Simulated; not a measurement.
**Single-point calculation, with input and output: C**

System: C (4 atoms in the cell).
Method: DFT PBEsol, scalar-relativistic, plane waves, PAW, PAW set soft_1, no spin polarisation.

The structure derives from a Materials Project entry. Figures and captions count atoms from 1; the log counts them from 0 in places.

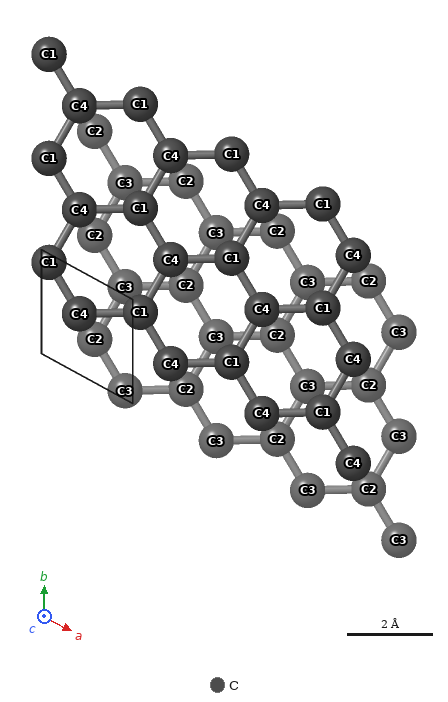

*The structure (ball-and-stick view of the cell of the calculation, repeated 4 × 3 × 1, along the c axis; atoms are numbered from 1 in the order of the input).*

Results in brief:

- outcome: converged
- space group (tolerance 0.01 Å): Fmmm (69)
- electrons treated: 16
- free energy: −986.7350 eV
- Fermi energy: 5.901 eV
- gap on the k-point mesh: 0.05 eV
- pressure: −3.20 GPa
- largest force (length of the vector): 0.321 eV/Å
- hardware: 2 threads of Arm Neoverse N1, 98 GiB of memory available, shared host
- wall time: 24 s (CPU time 46 s)
- peak memory: 0.52 GiB

Remarks:

Warnings of the run: the PAW datasets were made with another functional.

Input:
```yaml
crystal:
  lattice:
    - [1.2515879899, -2.1101925274, 0.0]
    - [1.2515879899, 2.1101925274, 0.0]
    - [0.0, 0.0, 7.312351254]
  atoms:
    - { symbol: C, position: [0.0833216498, 0.9166783502, 0.7498439858] }
    - { symbol: C, position: [0.5833216498, 0.4166783502, 0.2501560142] }
    - { symbol: C, position: [0.9166783502, 0.0833216498, 0.2501560142] }
    - { symbol: C, position: [0.4166783502, 0.5833216498, 0.7498439858] }
basis:
  ecutwfc: 520.0
kpoints:
  mp_grid: { grid: [21, 21, 6] }
hamiltonian:
  xc: pbesol
  pseudopotentials: { kind: paw, paw: { folder: soft_1 } }
scf:
  occupations: { method: gaussian, width: 0.15 }
output:
  forces: true
  stress: true
  eigenvalues: true
  write_density: true
  write_potential: true
  elf: true
  volumetric_format: npy
```

Launched with:
```bash
dft run input.yaml --threads 2 --pin off --max-ram 4096MiB --backend cpu --events-out ev --progress --plain --runs-dir out
```

What the program printed:
```
Warning: [file] the record states the generating functional pbe (its physics header spells it `PBE`), which answers neither for hamiltonian.xc's functional nor for the pbesol family's — results may be inconsistent (PPs are generated against a specific XC)
Engine: dft, aarch64-unknown-linux-gnu
Pseudopotentials: kind: paw
Pseudopotential: C, paw, valence charge 4, recommended cutoff 420 eV (normal), [file]
Functional definition: PBEsol
  exchange = pbesol_x
  correlation = pbesol_c
Crystal: 4 atoms, lattice volume = 38.625 Å³
Basis set: ecut = 520 eV, 1061 PW (Γ), exchange–correlation on 40×40×120 points (8 copies of the dense FFT grid, shifted against one another)
Bands: 12, of which v1, the nominal top of the filled ones, is band 8 counted from 1 (7 counted from 0)
Symmetry: 8 space group operations
Space group: Cmme (ITA 67), of the structure as read, at distance tolerance 3.4e-5 Å
k-points: 484 of 2646
Non-local potential: C, projectors of the file, l = 0: 2, l = 1: 2, l = 2: 1
PAW form: soft (Blöchl's): semilocal exchange-correlation on the pseudo side does not see the compensation charge
PAW frozen core: C, regenerated for the run's functional, and the local potential with it (the file was generated under x = pbe(κ = 0.804, μ = 0.2195149727645171), c = pbe(β = 0.06672455060314922))
PAW one-centre angular grid: C, 110 points (default); XC on 64 Gauss nodes
Initial density: superposition of atomic densities (chi_scale 0.1, normalization cell)
Initial wavefunctions: pseudopotential atomic-orbital guess
Functional: x = pbesol(κ = 0.804, μ = 0.12345679012345678), c = pbesol(β = 0.046)
SCF iter   1: F=—  HF=-988.841776 eV  |F-HF|=—  |Δ(HF+E_count)|=         —  Δρ=1.20e-1  dr2=4.86e0  ethr=3.10e-3  ⟨swp⟩=5.3  Hψ=33033  notcnv=0
preconditioner: auto → none  [metal: Δε(μ)=0.035 eV  Ē_g=16.214 eV  σ=0.150 eV  W_gap=0.13  n_scr=4 (ndim 8)  ℏωp=23.9 eV  f_vac=0.000  D(μ)=0.06/eV (n_scr^D=0)  sad-step TF]
SCF iter   2: F=—  HF=-987.648606 eV  |F-HF|=—  |Δ(HF+E_count)|=    1.19e0  Δρ=7.02e-2  dr2=2.04e0  ethr=3.10e-3  ⟨swp⟩=2.9  Hψ=15450  notcnv=0
SCF iter   3: F=—  HF=-986.726639 eV  |F-HF|=—  |Δ(HF+E_count)|=   9.22e-1  Δρ=7.15e-3  dr2=1.01e-2  ethr=3.10e-3  ⟨swp⟩=3.5  Hψ=17314  notcnv=0
SCF iter   4: F=—  HF=-986.734756 eV  |F-HF|=—  |Δ(HF+E_count)|=   8.12e-3  Δρ=7.39e-4  dr2=2.02e-4  ethr=6.34e-5  ⟨swp⟩=2.0  Hψ=11689  notcnv=0
SCF iter   5: F=—  HF=-986.734987 eV  |F-HF|=—  |Δ(HF+E_count)|=   2.31e-4  Δρ=1.16e-4  dr2=1.68e-5  ethr=1.27e-6  ⟨swp⟩=2.4  Hψ=9267  notcnv=0
SCF iter   6: F=—  HF=-986.734998 eV  |F-HF|=—  |Δ(HF+E_count)|=   1.06e-5  Δρ=5.94e-5  dr2=5.59e-6  ethr=1.05e-7  ⟨swp⟩=2.5  Hψ=9503  notcnv=0
SCF iter   7: F=—  HF=-986.734997 eV  |F-HF|=—  |Δ(HF+E_count)|=   1.08e-6  Δρ=1.52e-5  dr2=3.01e-7  ethr=3.49e-8  ⟨swp⟩=2.5  Hψ=7705  notcnv=0
SCF iter   8: F=-986.734997 eV  HF=-986.734997 eV  |F-HF|=2.52e-9  |Δ(HF+E_count)|=   1.92e-9  Δρ=2.34e-6  dr2=5.76e-9  ethr=6.25e-10  ⟨swp⟩=10.6  Hψ=45356  notcnv=0
SCF 1 converged in 8 iterations: F = -986.734997 eV  dr2 = 5.76e-9
  greatest PAW one-centre occupation: 0.670 electrons in one spin orbital (limit 2), on the C atom at site 3 (counted from 0), in its partial waves of l = 0
```

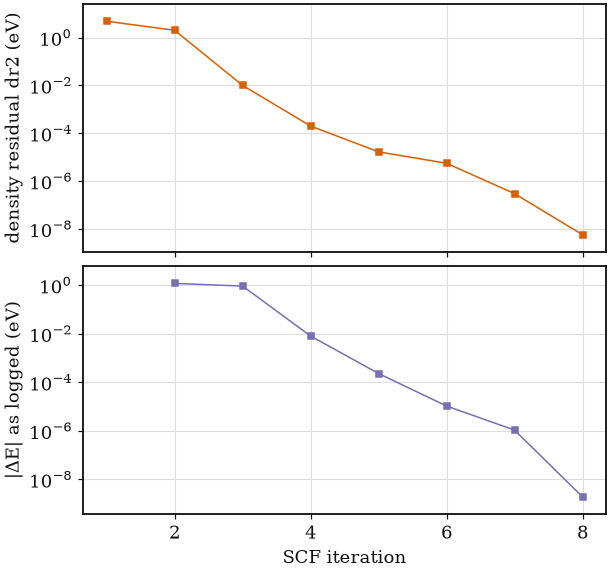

*Convergence of the self-consistent field: density residual dr2 and size of the energy change against the SCF iteration.*

The residual falls at every step.

```
SCF converged after 8 iterations
Free energy (F): -986.734997 eV
Harris-Foulkes:  -986.734997 eV  (|F-HF|=2.52e-9)
Internal energy: -986.734278 eV  (E = F + TS)
E sigma→0 (E₀):  -986.734637 eV
Entropy (-TS):   -0.000719 eV (-0.180 meV/atom)
Fermi energy:    5.901392 eV
--- Per-component energies (eV) ---
  E_band       = -50.051257
  E_kinetic    = 352.180720
  E_local      = -678.394534  (includes V_loc(G=0)·N_el)
  E_nonlocal   = 94.048050
  E_hartree    = 221.760209
  E_xc         = -185.815752
  E_vxc        = -229.677977  (∫ρ·V_xc dr)
  E_paw        = -384.755757  (= ΣΔE_a)
  E_vpaw       = -31.728047  (= ΣTr[D̂ρ^β])
  E_aug_tail   = -0.000000  (compensation charges beyond the density's cutoff)
  E_ewald      = -405.841615
  E_core_change = 0.084402  (= ΣΔE_core)
  E_smearing   = -0.000719  (= −TS)
  E_closure    = -0.000000  (closes the sum)
  Σ components = -986.734997   (vs F -986.734997, Δ=0.00e0)
--- Forces (eV/Å), atoms counted from 1 ---
  atom   1  C      0.00000000     0.32110151     0.00011984
  atom   2  C      0.00000000     0.32110151    -0.00011984
  atom   3  C     -0.00000000    -0.32110151    -0.00011984
  atom   4  C     -0.00000000    -0.32110151     0.00011984
  max |Σ_I F_I| component: 5.42e-20 eV/Å
--- Stress (GPa, compression-positive) ---
      -15.777503       0.000000       0.000000
        0.000000       6.110944       0.000000
        0.000000       0.000000       0.072765
  P = ⅓ Tr σ = -3.1979 GPa (-31.979 kbar)
--- Band table (eV; the first three rows and the last of 484) ---
  k-point 0: bands = ["-13.5448", "-13.3905", "-2.2538", "-0.9780", "2.9240", "2.9394", "3.0254", "3.0293", "9.4956", "13.9300", "13.9799", "14.4731"]
  k-point 1: bands = ["-13.5348", "-13.4012", "-2.1797", "-1.0784", "2.9251", "2.9384", "3.0257", "3.0291", "9.7510", "13.9333", "13.9696", "13.9765"]
  k-point 2: bands = ["-13.5073", "-13.4301", "-1.9705", "-1.3387", "2.9279", "2.9356", "3.0265", "3.0284", "10.4707", "12.7947", "13.9424", "13.9673"]
  k-point 483: bands = ["-8.2175", "-8.2169", "-6.9721", "-6.9716", "-0.6856", "-0.6854", "3.7545", "3.7581", "7.6904", "7.6935", "12.6525", "12.6536"]
```

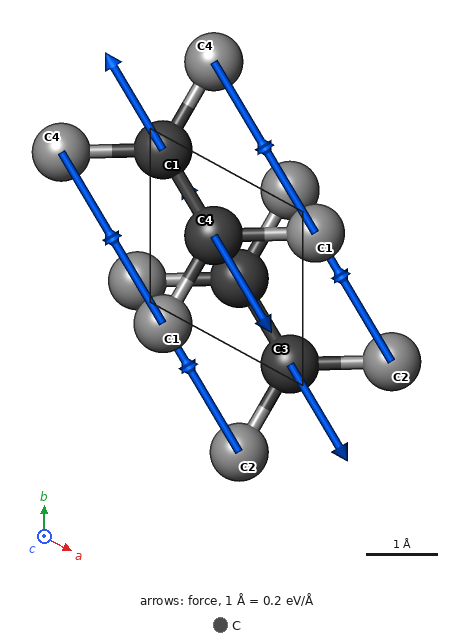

*Forces on the atoms as blue arrows (ball-and-stick view of the cell of the calculation, along the c axis; neighbours outside the cell are drawn fainter; atoms are numbered from 1 in the order of the input).*

The largest act on all 4 C atoms (0.32 eV/Å). The geometry is not a stationary point of this energy.

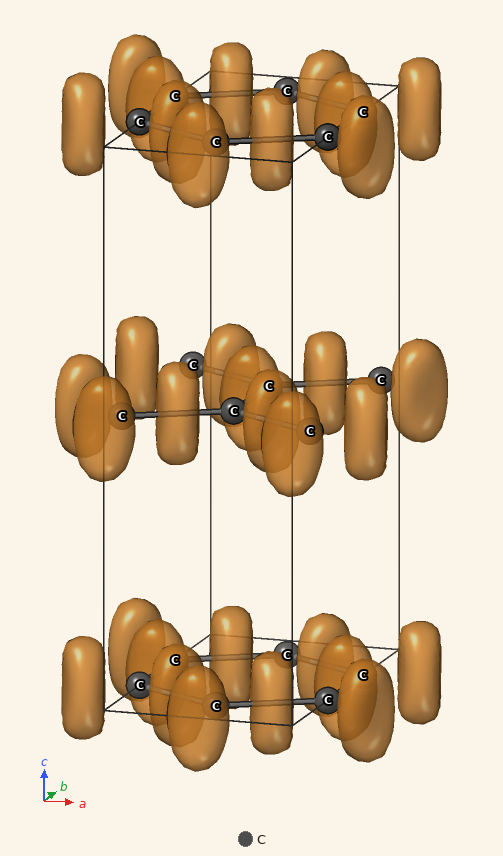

*Isosurface of the ELF at 0.8 (orange), seen slightly off an axis. Core shells and regions of very low density are left out. Sticks mark near contacts. The outline is the cell set on symmetry axes.*

The ELF exceeds this value in twelve regions between bonded C–C atoms (shared pairs), counted in one cell of 8 atoms. Along the contacts the grid gives the following. C–C (1.41 Å): the ELF peaks at about 0.95 between the atoms, which marks a covalent bond. In a PAW calculation such maps are meaningful between the atoms, not at the nuclei.

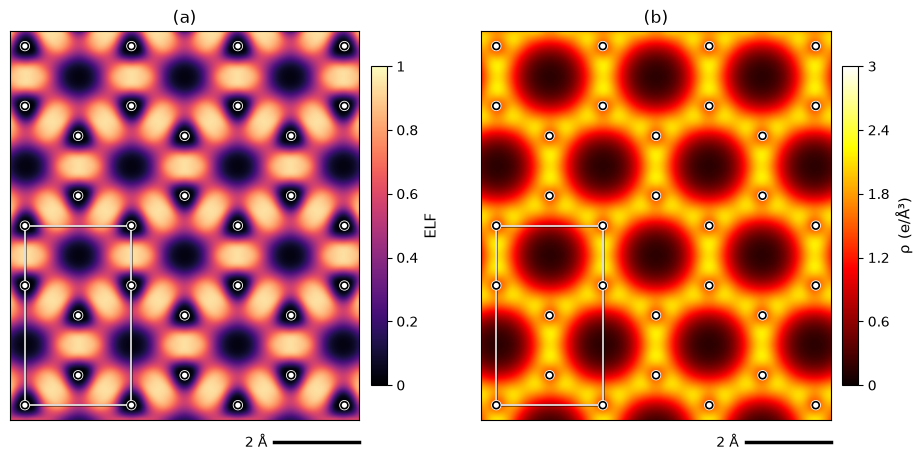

*(a) ELF; (b) valence charge density (pseudo) on the (001) plane of the conventional cell. Circles mark the nuclei in the plane (C).*

Atoms in the plane: C. C–C (1.41 Å): ρ at the midpoint is about 2.1 e/Å³, a local maximum along the line; the ELF peaks at about 0.95 between the atoms (a shared electron pair). Away from the nuclei the density in this plane falls to 0.15 e/Å³ at its lowest.
